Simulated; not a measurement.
# RbVF3: a scan of the volume

Aim, for RbVF3: follow energy and moments against volume.

Method: DFT PBEsol, scalar-relativistic, plane waves, PAW.

**1. The structure to begin with**

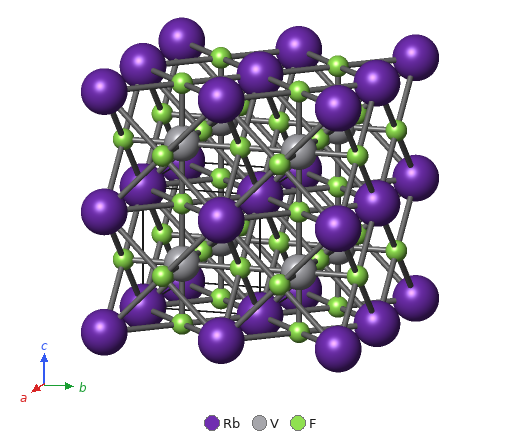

Start, viewed slightly off an axis; rubidium purple, vanadium grey, fluorine green. 2×2×2 cells are drawn. Atoms on the faces are drawn again on the opposite ones.

Coordinates:

```
Rb V F
1.0
     4.18200    0.00000    0.00000
     0.00000    4.18200    0.00000
     0.00000    0.00000    4.18200
Rb V F
1 1 3
Direct
  0.00000 0.00000 0.00000
  0.50000 0.50000 0.50000
  0.50000 0.50000 0.00000
  0.00000 0.50000 0.50000
  0.50000 0.00000 0.50000
```

Source of the structure: the Crystallography Open Database. It is taken as it stands there.

**2. The base run, which the others are set against**

input.yaml reads:

```yaml
crystal:
  lattice:
    - [4.182, 0.0, 0.0]
    - [0.0, 4.182, 0.0]
    - [0.0, 0.0, 4.182]
  atoms:
    - { symbol: Rb, position: [0.0, 0.0, 0.0] }
    - { symbol: V, position: [0.5, 0.5, 0.5], spin: 2.44 }
    - { symbol: F, position: [0.5, 0.5, 0.0] }
    - { symbol: F, position: [0.0, 0.5, 0.5] }
    - { symbol: F, position: [0.5, 0.0, 0.5] }
basis:
  ecutwfc: 420
kpoints:
  mp_grid: { grid: [8, 8, 8] }
hamiltonian:
  xc: pbesol
scf:
  occupations: { method: gaussian, width: 0.02 }
output:
  forces: true
  stress: true
  eigenvalues: true
  populations: true
magnetization:
  spin_polarized: true
```

Its results, from an earlier run: -1701.6259 eV/atom at zero smearing, pressure -1.64 GPa, largest force 0.000 eV/Å, gap on the mesh 0.57 eV, site moments V +2.22 μB, in 10 SCF cycles and 13 s.

**3. V/V0 = 0.8, start: ferromagnetic**

input.yaml, as its differences from that of step 2:

```diff
@@ -2,8 +2,8 @@
   lattice:
-    - [4.182, 0.0, 0.0]
-    - [0.0, 4.182, 0.0]
-    - [0.0, 0.0, 4.182]
+    - [3.8822249004, 0.0, 0.0]
+    - [0.0, 3.8822249004, 0.0]
+    - [0.0, 0.0, 3.8822249004]
   atoms:
     - { symbol: Rb, position: [0.0, 0.0, 0.0] }
-    - { symbol: V, position: [0.5, 0.5, 0.5], spin: 2.44 }
+    - { symbol: V, position: [0.5, 0.5, 0.5], spin: 2.0 }
     - { symbol: F, position: [0.5, 0.5, 0.0] }
```

Command:

```console
dft run input.yaml --threads 1 --pin off --max-ram 2560MiB --backend cpu --events-out ev --progress --plain --runs-dir out
```

Log:

```text
Warning: RAYON_NUM_THREADS=1 ignored (pool sized by the plan → 1); use --threads N
Engine: dft, aarch64-unknown-linux-gnu
Pseudopotentials: kind: paw
Pseudopotential: Rb, paw, valence charge 9, recommended cutoff 420 eV (normal), Rb.paw
Pseudopotential: V, paw, valence charge 13, recommended cutoff 420 eV (normal), V.paw
Pseudopotential: F, paw, valence charge 7, recommended cutoff 420 eV (normal), F.paw
Functional definition: PBEsol
  exchange = pbesol_x
  correlation = pbesol_c
Crystal: 5 atoms, lattice volume = 58.512 Å³
Basis set: ecut = 420 eV, 1189 PW (Γ), exchange–correlation on 54×54×54 points (8 copies of the dense FFT grid, shifted against one another)
Bands: 28, of which v1, the nominal top of the filled ones, is band 22 counted from 1 (21 counted from 0)
Symmetry: 48 space group operations
Space group: Pm-3m (ITA 221), of the structure as read, at distance tolerance 3.9e-5 Å
Magnetic group: BNS 221.92 (UNI 1594), of the structure as read, at distance tolerance 3.9e-5 Å
k-points: 35 of 512
Non-local potential: Rb, projectors of the file, l = 0: 3, l = 1: 2, l = 2: 2
Non-local potential: V, projectors of the file, l = 0: 3, l = 1: 2, l = 2: 3, l = 3: 1
Non-local potential: F, projectors of the file, l = 0: 2, l = 1: 2, l = 2: 1
PAW form: soft (Blöchl's): semilocal exchange-correlation on the pseudo side does not see the compensation charge
PAW frozen core: Rb, regenerated for the run's functional, and the local potential with it (the file was generated under x = pbe(κ = 0.804, μ = 0.2195149727645171), c = pbe(β = 0.06672455060314922))
PAW frozen core: V, regenerated for the run's functional, and the local potential with it (the file was generated under x = pbe(κ = 0.804, μ = 0.2195149727645171), c = pbe(β = 0.06672455060314922))
PAW frozen core: F, regenerated for the run's functional, and the local potential with it (the file was generated under x = pbe(κ = 0.804, μ = 0.2195149727645171), c = pbe(β = 0.06672455060314922))
PAW one-centre angular grid: Rb, 110 points (default); XC on 64 Gauss nodes
PAW one-centre angular grid: V, 590 points (default); XC on 64 Gauss nodes
PAW one-centre angular grid: F, 110 points (default); XC on 64 Gauss nodes
Initial density: superposition of atomic densities (chi_scale 0.1, normalization cell, long waves kept (reshape's long-wave potential 0.00 eV rms))
Starting moments: Σ|m| = 2 μB on 1 of 5 sites
Initial wavefunctions: pseudopotential atomic-orbital guess
Functional: x = pbesol(κ = 0.804, μ = 0.12345679012345678), c = pbesol(β = 0.046)
SCF iter   1: F=—  HF=-8510.680602 eV  |F-HF|=—  |Δ(HF+E_count)|=         —  Δρ=1.45e-1 (↑1.45e-1 ↓8.68e-2)  dr2=2.29e1  dr2_m=1.58e0  M=3.000 μB ∫|m|=3.066 μB  β_m=0.30  ethr=3.10e-3  ⟨swp⟩=6.4  Hψ=8363  notcnv=0
Mixer restart at iter 1: flushing history
preconditioner: auto → Kerker (q_TF=auto, 2.592 Å⁻¹)  [metal: Δε(μ)=0.005 eV  Ē_g=13.686 eV  σ=0.020 eV  W_gap=0.15  n_scr=18 (ndim 8)  ℏωp=27.9 eV  f_vac=0.000  D(μ)=1.35/eV (n_scr^D=6)]
spin=Collinear: Kerker preconditioning applied to the charge; magnetization (m = ρ↑ − ρ↓) channel mixes plain (no charge-response kernel on spin).
SCF iter   2: F=—  HF=-8508.382444 eV  |F-HF|=—  |Δ(HF+E_count)|=    2.30e0  Δρ=7.59e-2 (↑7.59e-2 ↓3.52e-2)  dr2=6.18e0  dr2_m=5.96e-1  M=3.000 μB ∫|m|=3.045 μB  β_m=0.44  ethr=3.10e-3  ⟨swp⟩=3.0  Hψ=4674  notcnv=0  defer=137
preconditioner: auto → Resta (q_TF=auto, 2.592 Å⁻¹)  ε∞=4.7  [insulator: Δε(μ)=0.234 eV  Ē_g=14.539 eV  σ=0.020 eV  W_gap=1.00  n_scr=18 (ndim 8)  ℏωp=27.9 eV  f_vac=0.000  D(μ)=0.00/eV (n_scr^D=0)  ε∞_Penn≈4.7]
spin=Collinear: Resta preconditioning applied to the charge; magnetization (m = ρ↑ − ρ↓) channel mixes plain (no charge-response kernel on spin).
SCF iter   3: F=—  HF=-8507.488530 eV  |F-HF|=—  |Δ(HF+E_count)|=   8.94e-1  Δρ=2.07e-2 (↑2.07e-2 ↓1.23e-2)  dr2=6.06e-1  dr2_m=3.28e-2  M=3.000 μB ∫|m|=3.035 μB  β_m=0.63  ethr=3.10e-3  ⟨swp⟩=3.0  Hψ=4444  notcnv=0  defer=145
SCF iter   4: F=—  HF=-8507.280516 eV  |F-HF|=—  |Δ(HF+E_count)|=   2.08e-1  Δρ=7.97e-3 (↑7.97e-3 ↓5.50e-3)  dr2=4.67e-2  dr2_m=4.02e-3  M=3.000 μB ∫|m|=3.034 μB  β_m=0.78  ethr=1.41e-3  ⟨swp⟩=3.0  Hψ=3985  notcnv=0  defer=128
SCF iter   5: F=—  HF=-8507.293562 eV  |F-HF|=—  |Δ(HF+E_count)|=   1.30e-2  Δρ=1.38e-3 (↑1.38e-3 ↓1.15e-3)  dr2=2.31e-3  dr2_m=3.06e-5  M=3.000 μB ∫|m|=3.035 μB  β_m=0.86  ethr=1.09e-4  ⟨swp⟩=2.3  Hψ=3577  notcnv=0  defer=129
SCF iter   6: F=—  HF=-8507.294436 eV  |F-HF|=—  |Δ(HF+E_count)|=   8.74e-4  Δρ=6.99e-4 (↑6.99e-4 ↓2.67e-4)  dr2=2.94e-4  dr2_m=5.25e-5  M=3.000 μB ∫|m|=3.036 μB  β_m=0.85  ethr=5.38e-6  ⟨swp⟩=2.1  Hψ=3803  notcnv=0  defer=129
SCF iter   7: F=—  HF=-8507.294473 eV  |F-HF|=—  |Δ(HF+E_count)|=   3.67e-5  Δρ=9.80e-5 (↑9.80e-5 ↓8.27e-5)  dr2=1.30e-5  dr2_m=1.84e-7  M=3.000 μB ∫|m|=3.036 μB  β_m=0.93  ethr=6.85e-7  ⟨swp⟩=2.0  Hψ=3668  notcnv=0  defer=129
SCF iter   8: F=—  HF=-8507.293893 eV  |F-HF|=—  |Δ(HF+E_count)|=   5.80e-4  Δρ=2.38e-5 (↑2.38e-5 ↓2.17e-5)  dr2=8.32e-7  dr2_m=1.72e-8  M=3.000 μB ∫|m|=3.036 μB  β_m=0.96  ethr=3.02e-8  ⟨swp⟩=2.0  Hψ=3440  notcnv=0  defer=129
SCF iter   9: F=—  HF=-8507.293894 eV  |F-HF|=—  |Δ(HF+E_count)|=   8.39e-7  Δρ=4.33e-6 (↑4.20e-6 ↓4.33e-6)  dr2=5.45e-8  dr2_m=2.66e-11  M=3.000 μB ∫|m|=3.036 μB  β_m=0.98  ethr=1.94e-9  ⟨swp⟩=2.0  Hψ=2921  notcnv=0  defer=129
SCF iter  10: F=-8507.293894 eV  HF=-8507.293894 eV  |F-HF|=2.69e-10  |Δ(HF+E_count)|=   4.18e-8  Δρ=9.70e-7 (↑8.15e-7 ↓9.70e-7)  dr2=1.39e-9  dr2_m=2.73e-11  M=3.000 μB ∫|m|=3.036 μB  ethr=1.27e-10  ⟨swp⟩=8.9  Hψ=8516  notcnv=0
SCF 1 converged in 10 iterations: F = -8507.293894 eV  dr2 = 1.39e-9
SCF converged after 10 iterations
Magnetization: 3.0000 μB (23.0000 up, 20.0000 down)
Absolute magnetization: 3.0393 μB (∫|ρ↑−ρ↓|, with the PAW one-centre terms)
Spin contamination: 0.0034 ħ² per cell (⟨S²⟩ above its minimum at these occupations)
Per-site moments (μB) at R_I (Å): [(0.0081208018478575, 1.1323733656801949), (2.0529007772933867, 0.8007088857075), (0.044635228866280185, 0.8007088857075), (0.04463522886628074, 0.8007088857075), (0.044635228866280255, 0.8007088857075)]
Free energy (F): -8507.293894 eV
Harris-Foulkes:  -8507.293894 eV  (|F-HF|=2.69e-10)
Internal energy: -8507.293894 eV  (E = F + TS)
E sigma→0 (E₀):  -8507.293894 eV
Fermi energy:    13.564052 eV
--- Per-component energies (eV) ---
  E_band       = -248.606215
  E_kinetic    = 1161.810930
  E_local      = -3340.227549  (includes V_loc(G=0)·N_el)
  E_nonlocal   = 362.803439
  E_hartree    = 1309.885817
  E_xc         = -497.572792
  E_vxc        = -609.497510  (∫ρ·V_xc dr)
  E_paw        = -4244.280120  (= ΣΔE_a)
  E_vpaw       = -443.273474  (= ΣTr[D̂ρ^β])
  E_aug_tail   = 0.006592  (compensation charges beyond the density's cutoff)
  E_ewald      = -3260.120887
  E_core_change = 0.400678  (= ΣΔE_core)
  E_smearing   = -0.000000  (= −TS)
  E_closure    = -0.000000  (closes the sum)
  Σ components = -8507.293894   (vs F -8507.293894, Δ=0.00e0)
--- Forces (eV/Å), atoms counted from 1 ---
  atom   1  Rb    -0.00000000    -0.00000000    -0.00000000
  atom   2  V      0.00000000    -0.00000000     0.00000000
  atom   3  F      0.00000000    -0.00000000    -0.00000000
  atom   4  F      0.00000000     0.00000000     0.00000000
  atom   5  F      0.00000000    -0.00000000    -0.00000000
  max |Σ_I F_I| component: 1.10e-28 eV/Å
--- Stress (GPa, compression-positive) ---
       25.200632      -0.000000       0.000000
        0.000000      25.200632       0.000000
        0.000000       0.000000      25.200632
  P = ⅓ Tr σ = 25.2006 GPa (252.006 kbar)
--- Band table (eV; the first three rows and the last of 70) ---
  k-point 0 ↑: bands = ["-52.0967", "-26.2413", "-26.2413", "-26.2413", "-15.9972", "-13.9421", "-13.8550", "-13.8550", "-0.0645", "-0.0645", "-0.0645", "4.0759", "4.0759", "4.0759", "4.9943", "4.9943", "4.9943", "5.6550", "5.6550", "5.6550", "11.4278", "11.4278", "11.4278", "13.8794", "13.8794", "14.6097", "15.9315", "15.9315"]
  k-point 1 ↑: bands = ["-52.0965", "-26.2545", "-26.2410", "-26.2410", "-15.9536", "-13.9722", "-13.8532", "-13.8184", "-0.0388", "-0.0291", "-0.0291", "3.8914", "4.0511", "4.0511", "4.9293", "4.9293", "4.9445", "5.4153", "5.5940", "5.5940", "11.4457", "11.5964", "11.5964", "13.8926", "14.1304", "14.9418", "16.1003", "16.2324"]
  k-point 2 ↑: bands = ["-52.0961", "-26.2861", "-26.2403", "-26.2403", "-15.8402", "-14.0887", "-13.8488", "-13.6921", "0.0284", "0.0610", "0.0610", "3.4456", "3.9595", "3.9595", "4.8176", "4.8176", "4.8261", "4.9106", "5.4420", "5.4420", "11.4897", "11.9988", "11.9988", "13.9185", "14.6299", "15.7401", "16.5322", "17.1640"]
  k-point 34 ↓: bands = ["-49.5545", "-23.8769", "-23.8769", "-23.8769", "-15.4461", "-13.4533", "-13.4533", "-13.4533", "-0.7688", "-0.7688", "-0.7688", "2.4020", "3.3250", "3.3250", "4.7993", "4.7993", "4.7993", "5.8693", "5.8693", "5.8693", "16.0358", "16.0358", "16.0358", "17.0853", "17.0853", "17.0853", "18.0027", "18.0027"]
--- Löwdin populations: 5 sites ---
  site symbol       q [e]    m [muB]
     0     Rb      8.1296     0.0082
     1      V     12.0247     2.8396
     2      F      7.5587     0.0382
     3      F      7.5587     0.0382
     4      F      7.5587     0.0382
  spilling = 0.003943 (of n_electrons = 43.000000)
```

It took 10 s on 1 thread of Arm Neoverse V1, shared host; peak memory 0.39 GiB.

This run gives -1701.4588 eV/atom at zero smearing, pressure 25.20 GPa and a gap of 0.63 eV on the mesh. Site moments in spheres: V +2.05 μB; cell moment 3.00 μB.

**4. V/V0 = 0.86, start: ferromagnetic**

input.yaml, as its differences from that of step 3:

```diff
@@ -2,5 +2,5 @@
   lattice:
-    - [3.8822249004, 0.0, 0.0]
-    - [0.0, 3.8822249004, 0.0]
-    - [0.0, 0.0, 3.8822249004]
+    - [3.9769504397, 0.0, 0.0]
+    - [0.0, 3.9769504397, 0.0]
+    - [0.0, 0.0, 3.9769504397]
   atoms:
```

Command:

```console
dft run input.yaml --threads 1 --pin off --max-ram 2560MiB --backend cpu --events-out ev --progress --plain --runs-dir out
```

Log:

```text
Warning: RAYON_NUM_THREADS=1 ignored (pool sized by the plan → 1); use --threads N
[... 8 set-up lines as earlier in the session ...]
Crystal: 5 atoms, lattice volume = 62.900 Å³
Basis set: ecut = 420 eV, 1237 PW (Γ), exchange–correlation on 54×54×54 points (8 copies of the dense FFT grid, shifted against one another)
Bands: 28, of which v1, the nominal top of the filled ones, is band 22 counted from 1 (21 counted from 0)
[... 1 set-up line as earlier in the session ...]
Space group: Pm-3m (ITA 221), of the structure as read, at distance tolerance 4.0e-5 Å
Magnetic group: BNS 221.92 (UNI 1594), of the structure as read, at distance tolerance 4.0e-5 Å
k-points: 35 of 512
[... 11 set-up lines as earlier in the session ...]
Starting moments: Σ|m| = 2 μB on 1 of 5 sites
[... 2 set-up lines as earlier in the session ...]
SCF iter   1: F=—  HF=-8512.011141 eV  |F-HF|=—  |Δ(HF+E_count)|=         —  Δρ=1.45e-1 (↑1.45e-1 ↓8.90e-2)  dr2=2.56e1  dr2_m=1.61e0  M=3.000 μB ∫|m|=3.085 μB  β_m=0.30  ethr=3.10e-3  ⟨swp⟩=6.4  Hψ=8329  notcnv=0
Mixer restart at iter 1: flushing history
preconditioner: auto → Resta (q_TF=auto, 2.561 Å⁻¹)  ε∞=5.2  [insulator: Δε(μ)=0.034 eV  Ē_g=13.091 eV  σ=0.020 eV  W_gap=0.67  n_scr=18 (ndim 8)  ℏωp=26.9 eV  f_vac=0.000  D(μ)=1.64/eV (n_scr^D=6)  ε∞_Penn≈5.2]
spin=Collinear: Resta preconditioning applied to the charge; magnetization (m = ρ↑ − ρ↓) channel mixes plain (no charge-response kernel on spin).
SCF iter   2: F=—  HF=-8508.632472 eV  |F-HF|=—  |Δ(HF+E_count)|=    3.38e0  Δρ=6.54e-2 (↑6.54e-2 ↓2.74e-2)  dr2=4.37e0  dr2_m=5.64e-1  M=3.000 μB ∫|m|=3.049 μB  β_m=0.39  ethr=3.10e-3  ⟨swp⟩=3.0  Hψ=4660  notcnv=0  defer=137
SCF iter   3: F=—  HF=-8507.977313 eV  |F-HF|=—  |Δ(HF+E_count)|=   6.55e-1  Δρ=2.30e-2 (↑2.30e-2 ↓1.15e-2)  dr2=5.70e-1  dr2_m=6.64e-2  M=3.000 μB ∫|m|=3.038 μB  β_m=0.59  ethr=3.10e-3  ⟨swp⟩=3.0  Hψ=4516  notcnv=0  defer=142
SCF iter   4: F=—  HF=-8507.805254 eV  |F-HF|=—  |Δ(HF+E_count)|=   1.72e-1  Δρ=6.58e-3 (↑6.58e-3 ↓4.53e-3)  dr2=3.83e-2  dr2_m=2.62e-3  M=3.000 μB ∫|m|=3.039 μB  β_m=0.77  ethr=1.33e-3  ⟨swp⟩=3.0  Hψ=3984  notcnv=0  defer=126
SCF iter   5: F=—  HF=-8507.814953 eV  |F-HF|=—  |Δ(HF+E_count)|=   9.70e-3  Δρ=1.11e-3 (↑1.11e-3 ↓9.41e-4)  dr2=1.80e-3  dr2_m=2.59e-5  M=3.000 μB ∫|m|=3.040 μB  β_m=0.87  ethr=8.91e-5  ⟨swp⟩=2.7  Hψ=3968  notcnv=0  defer=127
SCF iter   6: F=—  HF=-8507.815992 eV  |F-HF|=—  |Δ(HF+E_count)|=   1.04e-3  Δρ=5.00e-4 (↑5.00e-4 ↓2.12e-4)  dr2=1.90e-4  dr2_m=2.35e-5  M=3.000 μB ∫|m|=3.041 μB  β_m=0.92  ethr=4.19e-6  ⟨swp⟩=2.1  Hψ=3796  notcnv=0  defer=127
SCF iter   7: F=—  HF=-8507.816073 eV  |F-HF|=—  |Δ(HF+E_count)|=   8.09e-5  Δρ=9.91e-5 (↑9.91e-5 ↓9.07e-5)  dr2=1.10e-5  dr2_m=2.17e-7  M=3.000 μB ∫|m|=3.041 μB  β_m=0.93  ethr=4.42e-7  ⟨swp⟩=2.0  Hψ=3671  notcnv=0  defer=127
SCF iter   8: F=—  HF=-8507.815318 eV  |F-HF|=—  |Δ(HF+E_count)|=   7.55e-4  Δρ=2.33e-5 (↑2.33e-5 ↓1.91e-5)  dr2=6.62e-7  dr2_m=4.62e-8  M=3.000 μB ∫|m|=3.041 μB  β_m=0.96  ethr=2.55e-8  ⟨swp⟩=2.0  Hψ=3465  notcnv=0  defer=127
SCF iter   9: F=—  HF=-8507.815319 eV  |F-HF|=—  |Δ(HF+E_count)|=   1.05e-6  Δρ=5.71e-6 (↑5.38e-6 ↓5.71e-6)  dr2=1.03e-7  dr2_m=5.50e-10  M=3.000 μB ∫|m|=3.041 μB  β_m=0.98  ethr=1.54e-9  ⟨swp⟩=2.0  Hψ=2889  notcnv=0  defer=127
SCF iter  10: F=-8507.815319 eV  HF=-8507.815319 eV  |F-HF|=8.15e-10  |Δ(HF+E_count)|=   4.85e-8  Δρ=1.08e-6 (↑1.08e-6 ↓1.04e-6)  dr2=2.27e-9  dr2_m=2.05e-11  M=3.000 μB ∫|m|=3.041 μB  ethr=2.33e-10  ⟨swp⟩=9.2  Hψ=8765  notcnv=0
SCF 1 converged in 10 iterations: F = -8507.815319 eV  dr2 = 2.27e-9
SCF converged after 10 iterations
Magnetization: 3.0000 μB (23.0000 up, 20.0000 down)
Absolute magnetization: 3.0443 μB (∫|ρ↑−ρ↓|, with the PAW one-centre terms)
Spin contamination: 0.0037 ħ² per cell (⟨S²⟩ above its minimum at these occupations)
Per-site moments (μB) at R_I (Å): [(0.006827074174877061, 1.1600030575463103), (2.10779184950213, 0.8202460281881251), (0.03894795788106584, 0.8202460281881251), (0.038947957881065066, 0.8202460281881251), (0.038947957881065705, 0.8202460281881251)]
Free energy (F): -8507.815319 eV
Harris-Foulkes:  -8507.815319 eV  (|F-HF|=8.15e-10)
Internal energy: -8507.815319 eV  (E = F + TS)
E sigma→0 (E₀):  -8507.815319 eV
Fermi energy:    12.193077 eV
--- Per-component energies (eV) ---
  E_band       = -288.826215
  E_kinetic    = 1156.047281
  E_local      = -3451.223464  (includes V_loc(G=0)·N_el)
  E_nonlocal   = 361.710945
  E_hartree    = 1346.890782
  E_xc         = -495.970367
  E_vxc        = -607.297497  (∫ρ·V_xc dr)
  E_paw        = -4243.208344  (= ΣΔE_a)
  E_vpaw       = -441.850458  (= ΣTr[D̂ρ^β])
  E_aug_tail   = 0.006421  (compensation charges beyond the density's cutoff)
  E_ewald      = -3182.469251
  E_core_change = 0.400678  (= ΣΔE_core)
  E_smearing   = -0.000000  (= −TS)
  E_closure    = 0.000000  (closes the sum)
  Σ components = -8507.815319   (vs F -8507.815319, Δ=0.00e0)
--- Forces (eV/Å), atoms counted from 1 ---
  atom   1  Rb    -0.00000000     0.00000000     0.00000000
  atom   2  V      0.00000000    -0.00000000    -0.00000000
  atom   3  F      0.00000000    -0.00000000     0.00000000
  atom   4  F      0.00000000    -0.00000000     0.00000000
  atom   5  F     -0.00000000    -0.00000000     0.00000000
  max |Σ_I F_I| component: 4.43e-29 eV/Å
--- Stress (GPa, compression-positive) ---
       13.566870      -0.000000      -0.000000
        0.000000      13.566870       0.000000
        0.000000       0.000000      13.566870
  P = ⅓ Tr σ = 13.5669 GPa (135.669 kbar)
--- Band table (eV; the first three rows and the last of 70) ---
  k-point 0 ↑: bands = ["-53.3504", "-27.4533", "-27.4533", "-27.4533", "-16.8686", "-14.8040", "-14.5908", "-14.5908", "-0.9882", "-0.9882", "-0.9882", "3.1732", "3.1732", "3.1732", "4.2125", "4.2125", "4.2125", "4.7337", "4.7337", "4.7337", "10.3218", "10.3218", "10.3218", "12.4953", "12.4953", "13.0773", "14.9624", "14.9624"]
  k-point 1 ↑: bands = ["-53.3503", "-27.4623", "-27.4531", "-27.4531", "-16.8401", "-14.8118", "-14.5895", "-14.5728", "-0.9742", "-0.9603", "-0.9603", "3.0190", "3.1576", "3.1576", "4.1540", "4.1540", "4.1693", "4.5197", "4.6812", "4.6812", "10.3365", "10.4657", "10.4657", "12.5059", "12.7155", "13.3994", "15.1158", "15.2277"]
  k-point 2 ↑: bands = ["-53.3501", "-27.4837", "-27.4527", "-27.4527", "-16.7680", "-14.8635", "-14.5861", "-14.4981", "-0.9376", "-0.8901", "-0.8901", "2.6464", "3.1033", "3.1033", "4.0399", "4.0399", "4.0689", "4.0703", "4.5526", "4.5526", "10.3722", "10.8091", "10.8091", "12.5276", "13.1446", "14.2282", "15.5066", "15.9974"]
  k-point 34 ↓: bands = ["-50.7897", "-25.0231", "-25.0231", "-25.0231", "-16.5179", "-14.3055", "-14.3055", "-14.3055", "-1.5498", "-1.5498", "-1.5498", "1.6773", "2.6473", "2.6473", "3.8529", "3.8529", "3.8529", "4.9913", "4.9913", "4.9913", "14.7011", "14.7011", "14.7011", "15.8856", "15.8856", "15.8856", "16.3727", "16.3727"]
--- Löwdin populations: 5 sites ---
  site symbol       q [e]    m [muB]
     0     Rb      8.1378     0.0071
     1      V     11.9789     2.8638
     2      F      7.5737     0.0326
     3      F      7.5737     0.0326
     4      F      7.5737     0.0326
  spilling = 0.003770 (of n_electrons = 43.000000)
```

Run time: 12 s. Hardware: 1 thread of Arm Neoverse V1, shared host; peak memory 0.4 GiB.

This run gives -1701.5631 eV/atom at zero smearing, pressure 13.57 GPa and a gap of 0.60 eV on the mesh. Site moments in spheres: V +2.11 μB; cell moment 3.00 μB.

(Part 1 of 4 ends here.)
